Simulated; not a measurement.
**Frequency calculation, with input and output: SiClF3**

- system: SiClF3
- method: RKS PBE0-D4/def2-TZVP

The geometry comes from this level: PBE0-D4/def2-TZVP. Figures and captions count atoms from 1; the log counts them from 0 in places.

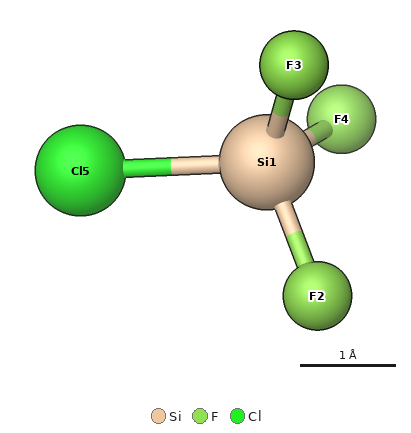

Figure 1. The structure as given in the input (ball-and-stick view, seen at a tilt; atoms are numbered from 1 in the order of the input).

Input file:
```yaml
crystal:
  periodic: [false, false, false]
  atoms:
    - {symbol: Si, position_ang: [-0.374865, 0.391187, 1.695071]}
    - {symbol: F, position_ang: [-1.120593, 0.524826, 0.324312]}
    - {symbol: F, position_ang: [-0.243739, 1.816391, 2.331107]}
    - {symbol: F, position_ang: [-1.240796, -0.500868, 2.647617]}
    - {symbol: Cl, position_ang: [1.432394, -0.422729, 1.429309]}
basis:
  gaussian: {orbitals: def2-TZVP}
hamiltonian: {xc: pbe0, dispersion: d4}
phonons: {temperatures: {t_min: 298.15, t_max: 900, t_step: 200}}
```

Launched with:
```bash
dft run in.yaml --threads 4 --pin off --events-out ev --progress --plain --max-ram 46080MiB --backend cuda --devices 0, --max-vram 37GiB
```

The program's output:
```
Functional definition: PBE0
  name "PBE0"
  cite "Adamo & Barone, J. Chem. Phys. 110, 6158 (1999) doi:10.1063/1.478522"
  cite "Perdew, Burke & Ernzerhof, Phys. Rev. Lett. 77, 3865 (1996) doi:10.1103/PhysRevLett.77.3865"
  parent pbe
  parameter a = 0.25
  parameter kappa = 0.804
  parameter beta = 0.06672455060314922
  exchange = (1 - a)*pbe_x(kappa = kappa, mu = beta*pi^2/3) + a*exact_x
  correlation = pbe_c(beta = beta)
1004 factors; their error is unknown
mean field evaluation 1: about -28543.7037 eV, gradient 5.1e1 eV
mean field evaluation 2: about -28539.9600 eV, gradient 7.5e1 eV
mean field evaluation 4: about -28547.0761 eV, gradient 7.5e-1 eV
mean field evaluation 8: about -28547.1800 eV, gradient 1.8e-2 eV
mean field evaluation 16: about -28547.1800 eV, gradient 3.2e-6 eV
mean field -28547.18003380 eV, -1049.0895162687 hartree, gradient 3.2e-6 eV, S^2 0.000000; 0 other end points of the search recorded, 0 dependent functions left out
the calculation of the forces begins
reference -28547.18005507 eV, -1049.0895170504 hartree; 29, 29 occupied and 138, 138 virtual orbitals, 1004 factors
these checks for a lower state are left out or cut short: stability, starts, cluster_reference, orbital_swaps, neighbouring_geometries, increment
1004 factors; their error is unknown
mean field -28547.17990434 eV, -1049.0895115110 hartree, gradient 1.6e-6 eV, S^2 0.000000; 0 other end points of the search recorded, 0 dependent functions left out
[... from here on the field's lines of each further geometry are left out, up to the last ...]
the calculation of the forces begins
reference -28547.18004681 eV, -1049.0895167467 hartree; 29, 29 occupied and 138, 138 virtual orbitals, 1004 factors
these checks for a lower state are left out or cut short: stability, starts, cluster_reference, orbital_swaps, neighbouring_geometries, increment
1004 factors; their error is unknown
mean field -28547.18003022 eV, -1049.0895161369 hartree, gradient 1.9e-6 eV, S^2 0.000000; 0 other end points of the search recorded, 0 dependent functions left out
the calculation of the forces begins
reference -28547.18005149 eV, -1049.0895169186 hartree; 29, 29 occupied and 138, 138 virtual orbitals, 1004 factors
Total energy: -28547.28315057 eV, -1049.0933057399 hartree
Atom 0 at    -0.374865     0.391187     1.695071 Å, force     0.000275    -0.000090     0.000210 eV/Å
Atom 1 at    -1.120593     0.524826     0.324312 Å, force     0.000078    -0.000030     0.000024 eV/Å
Atom 2 at    -0.243739     1.816391     2.331107 Å, force     0.000020     0.000274    -0.000090 eV/Å
Atom 3 at    -1.240796    -0.500868     2.647617 Å, force    -0.000190    -0.000216    -0.000023 eV/Å
Atom 4 at     1.432394    -0.422729     1.429309 Å, force    -0.000184     0.000063    -0.000120 eV/Å
Dipole moment:     0.122701    -0.055265    -0.018082 e Å
Vibrations: 216.92 216.92 339.23 339.23 345.46 592.59 882.01 1013.57 1013.57 cm⁻¹, zero-point energy 0.307449 eV
```

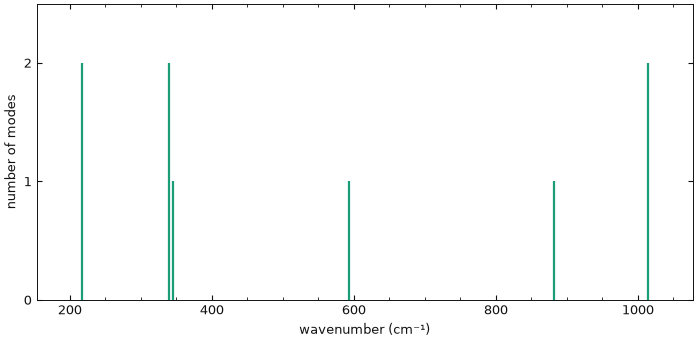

Figure 2. Harmonic vibrational wavenumbers from the force constants; neighbouring modes closer than 4 cm⁻¹ are counted in one stick. 9 modes from 217 to 1014 cm⁻¹, none imaginary.

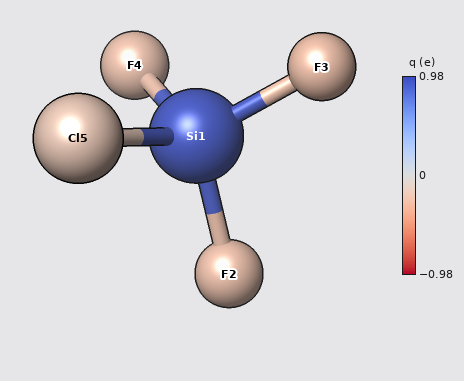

Figure 3. Mulliken charges, as the colour of each atom (ball-and-stick view, seen at a tilt; atoms are numbered from 1 in the order of the input; Mulliken charges depend strongly on the basis). By element: Si +0.94, F −0.26 and Cl −0.17 e.

Key numbers:

- outcome: converged
- total energy: −28547.2832 eV
- mean-field energy: −28547.1801 eV
- dispersion energy: −0.1031 eV
- largest force (length of the vector): under 0.001 eV/Å
- dipole moment: 0.65 D
- hardware: 4 CPU threads and a GPU, shared host
- wall time: 16 s (CPU time 19 s)
- peak memory: 0.88 GiB

Hardware: one NVIDIA H100 GPU, with 4 threads of AMD EPYC 7R13. The machine and GPU were shared with other jobs. The program was a development build.
